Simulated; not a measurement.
# Screening in Ge2Sb2Te5 (P-3m1)

How strongly does Ge2Sb2Te5 (P-3m1) screen? Routes: perturbation theory and the RPA step of G0W0.

Method: linear response on PBE, plane waves, PAW.

In doubt: the program warns that the response may not be converged on this k-mesh (step 2), which bears on dielectric and field responses.

## Step 1: The starting structure

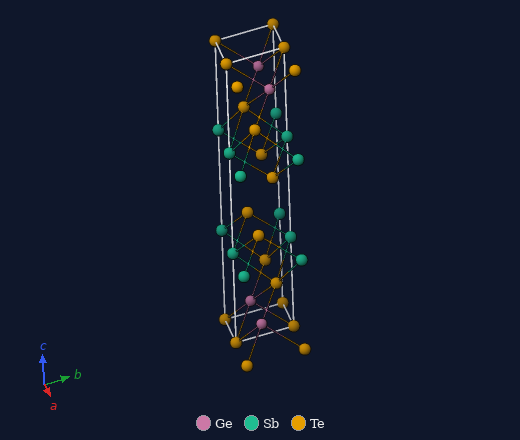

The cell as given, slightly off an axis (germanium pink, antimony teal, tellurium orange). 2×1×1 cells are drawn. Bonds to atoms that aren't drawn are left out. Some periodic images of atoms are drawn too.

The cell and positions are those that the Materials Project relaxed with its own functionals (PBE, PBE+U or r2SCAN), kept fixed. Spin-orbit coupling is left out unless a step names it.

## Step 2: Response to a homogeneous field

ε∞ sets how strongly the crystal screens. Perturbation theory gives it with local fields and without a sum over empty bands.

This step: dielectric response by perturbation theory, PBE, plane waves, PAW; PAW set soft_1.

input.yaml reads:

```yaml
crystal:
  lattice:
    - [4.2940644248, 0.0, 0.0]
    - [-2.1470322124, 3.7187688774, 0.0]
    - [0.0, 0.0, 17.101346]
  atoms:
    - { symbol: Ge, position: [0.33333333, 0.66666667, 0.897105] }
    - { symbol: Ge, position: [0.66666667, 0.33333333, 0.102895] }
    - { symbol: Sb, position: [0.0, 0.0, 0.679932] }
    - { symbol: Sb, position: [0.0, 0.0, 0.320068] }
    - { symbol: Te, position: [0.0, 0.0, 0.0] }
    - { symbol: Te, position: [0.66666667, 0.33333333, 0.798458] }
    - { symbol: Te, position: [0.33333333, 0.66666667, 0.201542] }
    - { symbol: Te, position: [0.33333333, 0.66666667, 0.580108] }
    - { symbol: Te, position: [0.66666667, 0.33333333, 0.419892] }
kpoints:
  mp_grid: { grid: [6, 6, 2] }
hamiltonian:
  xc: pbe
  pseudopotentials: { kind: paw, paw: { folder: soft_1 } }
scf:
  occupations: { method: fixed }
dielectric: {}
```

On the command line:

```bash
$ dft run input.yaml --threads 3 --pin off --max-ram 92160MiB --backend cuda --events-out ev --progress --plain --runs-dir out --devices 1 --max-vram 13GiB
```

Numbers of over 12 decimals in the logs are rounded to 6 here.

Output:

```text
GPUs: using 1 of 1 available (devices: 1).
Engine: dft, x86_64-unknown-linux-gnu
Pseudopotentials: kind: paw
Pseudopotential: Ge, paw, valence charge 14, recommended cutoff 420 eV (normal), soft_1/Ge.paw
Pseudopotential: Sb, paw, valence charge 15, recommended cutoff 420 eV (normal), soft_1/Sb.paw
Pseudopotential: Te, paw, valence charge 16, recommended cutoff 420 eV (normal), soft_1/Te.paw
Functional definition: PBE
  parameter kappa = 0.804
  parameter beta = 0.066725
  exchange = pbe_x(kappa = kappa, mu = beta*pi^2/3)
  correlation = pbe_c(beta = beta)
device memory: the entry about to start is reckoned to put 4.8 GiB on a device that reports 50.2 GiB free (of which the cap on the GPU budget leaves the run 13.0 GiB)
GPU FFT provider: cuFFT
GPU libraries: cuBLAS 13.8.2, cuFFT 12.4.0, cuSOLVER 12.3.4
Crystal: 9 atoms, lattice volume = 273.085 Å³
Basis set: ecut = 420 eV, 5295 PW (Γ), exchange–correlation on 60×60×240 points (8 copies of the dense FFT grid, shifted against one another)
Bands: 83, of which v1, the nominal top of the filled ones, is band 69 counted from 1 (68 counted from 0)
Symmetry: 12 space group operations
k-points: 26 of 72 (irreducible under 2 space group operations, time reversal used)
Non-local potential: Ge, projectors of the file, l = 0: 2, l = 1: 2, l = 2: 3, l = 3: 1
Non-local potential: Sb, projectors of the file, l = 0: 2, l = 1: 2, l = 2: 2, l = 3: 1
Non-local potential: Te, projectors of the file, l = 0: 2, l = 1: 2, l = 2: 2, l = 3: 1
PAW form: soft (Blöchl's): semilocal exchange-correlation on the pseudo side does not see the compensation charge
PAW one-centre angular grid: Ge, 590 points (default); XC on 64 Gauss nodes
PAW one-centre angular grid: Sb, 590 points (default); XC on 64 Gauss nodes
PAW one-centre angular grid: Te, 590 points (default); XC on 64 Gauss nodes
Initial density: superposition of atomic densities (chi_scale 0.1, normalization cell, long waves kept (reshape's long-wave potential 0.31 eV rms))
Initial wavefunctions: pseudopotential atomic-orbital guess
GPU buffer pool allocated for 108000 grid points (all kernels)
GPU transforms: local potential and band sums: pruned to the plane-wave sphere, on 30×30×120
Functional: x = pbe(κ = 0.804, μ = 0.219515), c = pbe(β = 0.066725)
SCF iter   1: F=—  HF=-56460.917063 eV  |F-HF|=—  |Δ(HF+E_count)|=         —  Δρ=1.54e-2  dr2=1.06e1  ethr=3.10e-3  ⟨swp⟩=4.9  Hψ=6909  notcnv=0  defer=299
preconditioner: auto → Resta (q_TF=auto, 2.435 Å⁻¹)  ε∞=4.6  [insulator: Δε(μ)=0.115 eV  Ē_g=8.223 eV  n_scr=66 (ndim 8)  ℏωp=15.6 eV  f_vac=0.005  ε∞_Penn≈4.6]
SCF iter   2: F=—  HF=-56461.175411 eV  |F-HF|=—  |Δ(HF+E_count)|=   2.58e-1  Δρ=1.54e-2  dr2=1.77e1  ethr=3.10e-3  ⟨swp⟩=3.0  Hψ=2809  notcnv=0  defer=255
SCF iter   3: F=—  HF=-56460.341915 eV  |F-HF|=—  |Δ(HF+E_count)|=   8.33e-1  Δρ=7.96e-3  dr2=2.08e-1  ethr=3.10e-3  ⟨swp⟩=2.6  Hψ=2600  notcnv=0  defer=290
SCF iter   4: F=—  HF=-56460.335756 eV  |F-HF|=—  |Δ(HF+E_count)|=   6.16e-3  Δρ=2.89e-3  dr2=4.43e-2  ethr=1.51e-4  ⟨swp⟩=3.0  Hψ=2796  notcnv=0  defer=309
SCF iter   5: F=—  HF=-56460.340262 eV  |F-HF|=—  |Δ(HF+E_count)|=   4.51e-3  Δρ=1.32e-3  dr2=2.28e-2  ethr=3.21e-5  ⟨swp⟩=2.0  Hψ=2174  notcnv=0  defer=312
SCF iter   6: F=—  HF=-56460.338305 eV  |F-HF|=—  |Δ(HF+E_count)|=   1.96e-3  Δρ=4.58e-4  dr2=2.77e-3  ethr=1.65e-5  ⟨swp⟩=3.0  Hψ=2516  notcnv=0  defer=312
SCF iter   7: F=—  HF=-56460.338216 eV  |F-HF|=—  |Δ(HF+E_count)|=   8.93e-5  Δρ=1.26e-4  dr2=1.26e-4  ethr=2.01e-6  ⟨swp⟩=2.0  Hψ=2757  notcnv=0  defer=311
SCF iter   8: F=—  HF=-56460.337635 eV  |F-HF|=—  |Δ(HF+E_count)|=   5.81e-4  Δρ=5.56e-5  dr2=1.46e-5  ethr=9.15e-8  ⟨swp⟩=2.0  Hψ=2848  notcnv=0  defer=234
SCF iter   9: F=—  HF=-56460.338309 eV  |F-HF|=—  |Δ(HF+E_count)|=   6.73e-4  Δρ=2.13e-5  dr2=4.40e-6  ethr=1.06e-8  ⟨swp⟩=2.0  Hψ=3042  notcnv=0  defer=195
SCF iter  10: F=—  HF=-56460.338309 eV  |F-HF|=—  |Δ(HF+E_count)|=   4.17e-7  Δρ=5.10e-6  dr2=1.43e-7  ethr=3.19e-9  ⟨swp⟩=2.0  Hψ=2458  notcnv=0  defer=195
[...]
SCF iter  13: F=—  HF=-56460.338309 eV  |F-HF|=—  |Δ(HF+E_count)|=  7.93e-10  Δρ=3.72e-7  dr2=4.78e-9  ethr=8.65e-12  ⟨swp⟩=2.0  Hψ=2325  notcnv=0  defer=195
SCF iter  14: F=—  HF=-56460.338309 eV  |F-HF|=—  |Δ(HF+E_count)|=  2.69e-10  Δρ=1.48e-7  dr2=3.24e-10  ethr=3.47e-12  ⟨swp⟩=1.9  Hψ=2182  notcnv=0  defer=195
SCF iter  15: F=-56460.338309 eV  HF=-56460.338309 eV  |F-HF|=5.09e-11  |Δ(HF+E_count)|=  1.09e-10  Δρ=5.26e-8  dr2=7.16e-11  ethr=1.00e-12  ⟨swp⟩=12.7  Hψ=9970  notcnv=0
SCF 1 converged in 15 iterations: F = -56460.338309 eV  dr2 = 7.16e-11
  greatest PAW one-centre occupation: 0.998 electrons in one spin orbital (limit 2), on the Ge atom at site 1 (counted from 0), in its partial waves of l = 2
the response reads at least the filled bands of the reference SCF and the lowest empty band at each k-point, and that SCF's band table does not vouch for those bands. The notice of the band table in this run's record says why
device memory: the entry about to start is reckoned to put 0.1 GiB (of the 0.3 GiB reckoned in all, the device holds 0.2 GiB already) on a device that reports 50.1 GiB free (of which the cap on the GPU budget leaves the run 12.8 GiB)
device memory: the entry about to start is reckoned to put 3.7 GiB (of the 3.9 GiB reckoned in all, the device holds 0.2 GiB already) on a device that reports 50.0 GiB free (of which the cap on the GPU budget leaves the run 12.8 GiB)
DFPT response loops at Γ: preconditioner auto → Resta (q_TF=auto, 2.435 Å⁻¹)  ε∞=14.8 (no band partly filled); β = 1.00, the filter's whole step (`scf.mixing.beta` (0.50) is not read by the response loops at its default; to damp them type it under 1.00, their step now; it binds the ground state too); Broyden in place of MSR1
── the response to a field inside a basis, on 12×12×4 k-points: an SCF that follows is theirs, and a resumed run solves both again ──
device memory: the entry about to start is reckoned to put 2.2 GiB on a device that reports 60.3 GiB free (of which the cap on the GPU budget leaves the run 12.8 GiB)
GPU FFT provider: cuFFT
GPU libraries: cuBLAS 13.8.2, cuFFT 12.4.0, cuSOLVER 12.3.4
Bands: 70, of which v1, the nominal top of the filled ones, is band 69 counted from 1 (68 counted from 0)
k-points: 156 of 576 (irreducible under 4 space group operations)
Initial density: handed on by an earlier stage of this run
Initial wavefunctions: pseudopotential atomic-orbital guess (no wavefunctions were taken with the density)
GPU buffer pool allocated for 108000 grid points (all kernels)
GPU transforms: band sums: pruned to the plane-wave sphere, on 30×30×120
Eigensolver: Dense (156 Hₖ)
SCF iter   1: F=—  HF=-56459.703688 eV  |F-HF|=—  |Δ(HF+E_count)|=         —  Δρ=4.67e-4  dr2=5.32e-4  ethr=1.00e-1
preconditioner: auto → Resta (q_TF=auto, 2.435 Å⁻¹)  ε∞=7.4  [insulator: Δε(μ)=0.427 eV  Ē_g=6.163 eV  n_scr=66 (ndim 8)  ℏωp=15.6 eV  f_vac=0.012  ε∞_Penn≈7.4]
SCF iter   2: F=—  HF=-56459.703428 eV  |F-HF|=—  |Δ(HF+E_count)|=   2.60e-4  Δρ=2.49e-4  dr2=1.96e-4  ethr=3.86e-7
SCF iter   3: F=—  HF=-56459.703406 eV  |F-HF|=—  |Δ(HF+E_count)|=   2.25e-5  Δρ=9.39e-5  dr2=1.44e-4  ethr=1.42e-7
SCF iter   4: F=—  HF=-56459.703398 eV  |F-HF|=—  |Δ(HF+E_count)|=   7.53e-6  Δρ=4.35e-5  dr2=2.27e-5  ethr=1.04e-7
SCF iter   5: F=—  HF=-56459.703397 eV  |F-HF|=—  |Δ(HF+E_count)|=   9.27e-7  Δρ=1.65e-5  dr2=1.66e-6  ethr=1.65e-8
SCF iter   6: F=—  HF=-56459.703397 eV  |F-HF|=—  |Δ(HF+E_count)|=   4.52e-8  Δρ=5.32e-6  dr2=1.45e-7  ethr=1.20e-9
SCF iter   7: F=-56459.703397 eV  HF=-56459.703397 eV  |F-HF|=7.01e-9  |Δ(HF+E_count)|=   5.99e-8  Δρ=1.40e-6  dr2=7.36e-9  ethr=1.05e-10
SCF 1 converged in 7 iterations: F = -56459.703397 eV  dr2 = 7.36e-9
  greatest PAW one-centre occupation: 0.998 electrons in one spin orbital (limit 2), on the Ge atom at site 0 (counted from 0), in its partial waves of l = 2
device memory: the entry about to start is reckoned to put 0.1 GiB (of the 1.6 GiB reckoned in all, the device holds 1.5 GiB already) on a device that reports 54.7 GiB free (of which the cap on the GPU budget leaves the run 11.4 GiB)
device memory: the entry about to start is reckoned to put 11.2 GiB (of the 11.3 GiB reckoned in all, the device holds 0.1 GiB already) on a device that reports 56.1 GiB free (of which the cap on the GPU budget leaves the run 12.5 GiB)
DFPT response loops at Γ: preconditioner auto → Resta (q_TF=auto, 2.435 Å⁻¹)  ε∞=11.8 (no band partly filled); β = 1.00, the filter's whole step (`scf.mixing.beta` (0.50) is not read by the response loops at its default; to damp them type it under 1.00, their step now; it binds the ground state too); Broyden in place of MSR1
WARN: field response: inside a basis, on 12×12×4 points, no mesh in reach settles it: take ε∞, Z* and everything formed from them with what they may err, as stated (eps_inf_uncertainty, zstar_uncertainty_e), and compare with field_mesh: kpoints on a denser kpoints.mp_grid
SCF converged after 15 iterations
Free energy (F): -56460.338309 eV
Harris-Foulkes:  -56460.338309 eV  (|F-HF|=5.09e-11)
Internal energy: -56460.338309 eV  (E = F + TS)
E sigma→0 (E₀):  -56460.338309 eV
Fermi energy:    9.232370 eV
--- Per-component energies (eV) ---
  E_band       = -1932.640269
  E_kinetic    = 1362.093326
  E_local      = -15942.033843  (includes V_loc(G=0)·N_el)
  E_nonlocal   = 1527.975517
  E_hartree    = 7589.465341
  E_xc         = -953.676312
  E_vxc        = -820.572195  (∫ρ·V_xc dr)
  E_paw        = -36448.528881  (= ΣΔE_a)
  E_vpaw       = -3239.034751  (= ΣTr[D̂ρ^β])
  E_aug_tail   = 0.000745  (compensation charges beyond the density's cutoff)
  E_ewald      = -13595.634202
  E_smearing   = -0.000000  (= −TS)
  E_closure    = 0.000000  (closes the sum)
  Σ components = -56460.338309   (vs F -56460.338309, Δ=0.00e0)
--- Band table (eV; the first three rows and the last of 26) ---
  k-point 0: bands = [... 65 lower, 7.9659, 8.0896, 8.4004, 9.2324, 9.5072, 9.5072, 9.5544, 10.1499, ... 10 higher]
  k-point 1: bands = [... 65 lower, 7.8852, 7.8852, 8.5331, 9.0949, 9.7323, 9.7323, 9.8016, 9.8016, ... 10 higher]
  k-point 2: bands = [... 65 lower, 7.9100, 8.1680, 8.5684, 9.0034, 9.7843, 9.8263, 10.3526, 10.4307, ... 10 higher]
  k-point 25: bands = [... 65 lower, 7.2743, 7.9387, 8.4359, 8.5754, 9.9044, 10.1549, 10.1874, 11.1880, ... 10 higher]
--- Dielectric response (ions clamped): 3 representative field directions + reference, inside a basis on a mesh of 576 k-points (Σ response iterations 18) ---
  ε∞ (high-frequency dielectric tensor):
       61.719195     0.000000    -0.000000
        0.000000    61.719195    -0.000000
       -0.000000    -0.000000    48.540515
  Born effective charges Z* (e; rows j = field, columns β = displacement):
    site 0:
         8.80041   -0.00000   -0.00000
        -0.00000    8.80041    0.00000
        -0.00000    0.00000    6.60001
    site 1:
         8.80041   -0.00000   -0.00000
        -0.00000    8.80041    0.00000
        -0.00000    0.00000    6.60001
    site 2:
         9.57831   -0.00000   -0.00000
        -0.00000    9.57831    0.00000
        -0.00000    0.00000    5.37346
    site 3:
         9.57831   -0.00000   -0.00000
        -0.00000    9.57831    0.00000
        -0.00000    0.00000    5.37346
    site 4:
        -8.71386    0.00000    0.00000
         0.00000   -8.71386   -0.00000
         0.00000   -0.00000   -6.54523
    site 5:
        -8.05493    0.00000    0.00000
         0.00000   -8.05493   -0.00000
         0.00000   -0.00000   -6.74334
    site 6:
        -8.05493    0.00000    0.00000
         0.00000   -8.05493   -0.00000
         0.00000   -0.00000   -6.74334
    site 7:
        -5.96686    0.00000    0.00000
         0.00000   -5.96686   -0.00000
         0.00000   -0.00000   -1.95751
    site 8:
        -5.96686    0.00000    0.00000
         0.00000   -5.96686   -0.00000
         0.00000   -0.00000   -1.95751
  Z* charge neutrality: 3.107e-1 e pre-enforcement
  solved inside a basis spanned on kpoints, on 12×12×4 k-points, which do not settle them: ε∞ is read to err by 9.0e1, Z* by 1.4e1 e (field_mesh: kpoints solves on kpoints); Z* is corrected for what the basis lacks
```

Wall time 2.4 min (1 × NVIDIA H100 80GB HBM3 (shared by 6 runs) with 3 threads of AMD EPYC 7R13 (Zen 3), shared host); peak memory 12 GiB; 5.3 min of CPU time.

In the SCF lines HF is the Harris–Foulkes energy and dr2 the Hartree energy of the density residual, in eV; the loop may stop once dr2 is under the threshold and the program's other checks hold. Hψ counts applications of the Hamiltonian.

Numbers from this step:

| Quantity | Value |
| --- | --- |
| stated error of ε∞ | 90 |

One over ε∞ averages 0.02, well under the quarter of exact exchange in PBE0, which by this rule of thumb may open the gap too far.

High-frequency dielectric tensor:

```
61.72  0.00  0.00
 0.00 61.72  0.00
 0.00  0.00 48.54
```

Born effective charge (e), principal values of the symmetric part by kind of site:

```csv
atom,atoms with these values,low,middle,high,mean
Ge1,2,6.60,8.80,8.80,8.07
Sb3,2,5.37,9.58,9.58,8.18
Te5,1,-8.71,-8.71,-6.55,-7.99
Te6,2,-8.05,-8.05,-6.74,-7.62
Te8,2,-5.97,-5.97,-1.96,-4.63
```

In full for Ge1:

```
8.80 0.00 0.00
0.00 8.80 0.00
0.00 0.00 6.60
```

## Step 3: RPA screening from the G0W0 run

G0W0 replaces the xc potential by the self-energy, built once from these orbitals. Only a window of levels is corrected, while the sums run over the empty bands that the input names. This step takes PAW set soft_1 files.

This step: G0W0 on PBE, plane waves, PAW; PAW set soft_1.

Changes to input.yaml since step 2:

```diff
@@ -22,2 +22,7 @@
   occupations: { method: fixed }
-dielectric: {}
+gw:
+  n_empty_bands: 1027
+  ecut_chi: 140.0
+  qp_bands: [v3, c3]
+  qp_kpoints: band_edges
+  screening: { model: contour_deformation }
```

Output:

```text
GPUs: using 1 of 1 available (devices: 1).
[...]
GPU FFT provider: cuFFT
GPU libraries: cuBLAS 13.8.2, cuFFT 12.4.0, cuSOLVER 12.3.4
Crystal: 9 atoms, lattice volume = 273.085 Å³
Basis set: ecut = 420 eV, 5295 PW (Γ)
Bands: 83, of which v1, the nominal top of the filled ones, is band 69 counted from 1 (68 counted from 0)
[... 1 set-up line as in the run before ...]
[...]
k-points: 14 of 72
[...]
1    71      9.7323    -9.7412    -3.0576   -12.6099  0.7400     9.5447     9.5434  root
[...]
12    69      8.5669   -15.0142     0.4688   -14.1933  0.7379     8.2196     8.2147  root
    12    70      9.9334    -9.4940    -3.3140   -12.6518  0.7428     9.7782     9.7772  root
    12    71      9.9334    -9.4940    -3.3140   -12.6518  0.7428     9.7782     9.7772  root
    12    72     10.1760    -9.5262    -3.3875   -12.7622  0.7392    10.0256    10.0245  root
[key lines of the parts left out:]
SCF converged after 11 iterations
Free energy (F): -56460.338296 eV
Fermi energy:    9.232359 eV
```

It took 5 min on 1 × NVIDIA H100 80GB HBM3 (shared by 6 runs) with 3 threads; peak memory 5.3 GiB; 8.6 min of CPU time.

Numbers from this step:

```yaml
bands_summed: 1096
rpa_eps_infinity_on_this_mesh_eigenvalues: 55.05, 134.1, 134.1
plane_waves_in_the_screening_matrix: 999
g0w0_gap_on_the_mesh: 0.3756 eV
k_of_the_valence_top: 0, 0, 0
k_of_the_conduction_bottom: 0, 0, 0
starting_gap_on_the_mesh: 0.2749 eV
least_direct_g0w0_gap_on_the_computed_points: 0.3756 eV
```

The gap on the mesh goes from 0.27 eV to 0.38 eV, a correction of +0.10 eV. The program marks an edge row as in doubt. Between the two edge states, bare exchange in place of the xc potential would open the gap by 2.77 eV, and correlation takes back 2.67 eV.

Mean over the mesh in bins of 0.25 1/Å. Static inverse dielectric function, diagonal against length of q+G:

```csv
length of q+G (Å⁻¹),"static inverse dielectric function, diagonal"
0.31,0.0628
0.56,0.129
0.78,0.201
1.01,0.283
1.26,0.372
1.51,0.455
1.76,0.534
2.01,0.603
2.26,0.662
2.51,0.712
2.76,0.755
3.00,0.793
3.25,0.827
3.50,0.860
3.75,0.889
4.00,0.911
4.25,0.928
4.50,0.942
4.75,0.953
5.00,0.962
5.25,0.969
5.50,0.975
5.75,0.980
5.97,0.984
```

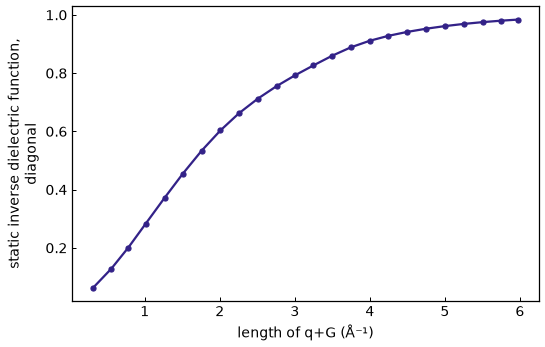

Static inverse dielectric function, diagonal against length of q+G.

## Step 4: The values together

Times are wall times on 1 × NVIDIA H100 80GB HBM3 (shared by 6 runs) with 3 threads of AMD EPYC 7R13 (Zen 3), shared host, good to a factor of about two.

```csv
method,mesh,"ε∞, low",middle,high,mean,time
perturbation theory (local fields and xc kernel),6×6×2 (response on 576 points),48.54,61.72,61.72,57.33,2.4 min
"RPA with local fields, on the GW mesh",6×6×2,55.05,134.09,134.09,107.74,5 min
```

## Step 5: Summary of results

```json
{
  "perturbation theory (local fields and xc kernel)": "48.54, 61.72, 61.72",
  "RPA with local fields, on the GW mesh": "55.05, 134.09, 134.09"
}
```

What this shows: Mean Born effective charge: Ge1 8.07, Sb3 8.18, Te5 -7.99, Te6 -7.62, Te8 -4.63 e. The RPA values on the 6×6×2 mesh average 1.88 times those of perturbation theory (means 107.74 and 57.33, which can hide unlike anisotropies). Without the xc kernel RPA should lie a little lower; it lies higher here. Perturbation theory sums its response on a denser mesh of its own, so the coarser sum of the GW run is the likely cause. Ions are clamped, so the lattice part of the static constant is not in these numbers.

[Paths, hosts, dates, memory and timing lines, banners, echoed tables and standing remarks are left out of the program output.]

[Logs are printed without paths, hosts, clocks, repeated set-up lines and the standing remarks that a program may print on its own settings, such as how far it seeks lower states.]

[Runs of the session that timed out or met a known fault of the program may be left out.]

[Cells called generated may have been cut or substituted from an entry of the Crystallography Open Database or the Materials Project.]

[Hosts, paths, dates, database ids (printed as entryN), source tags and the programs' standing remarks are cut or masked in the printed files.]
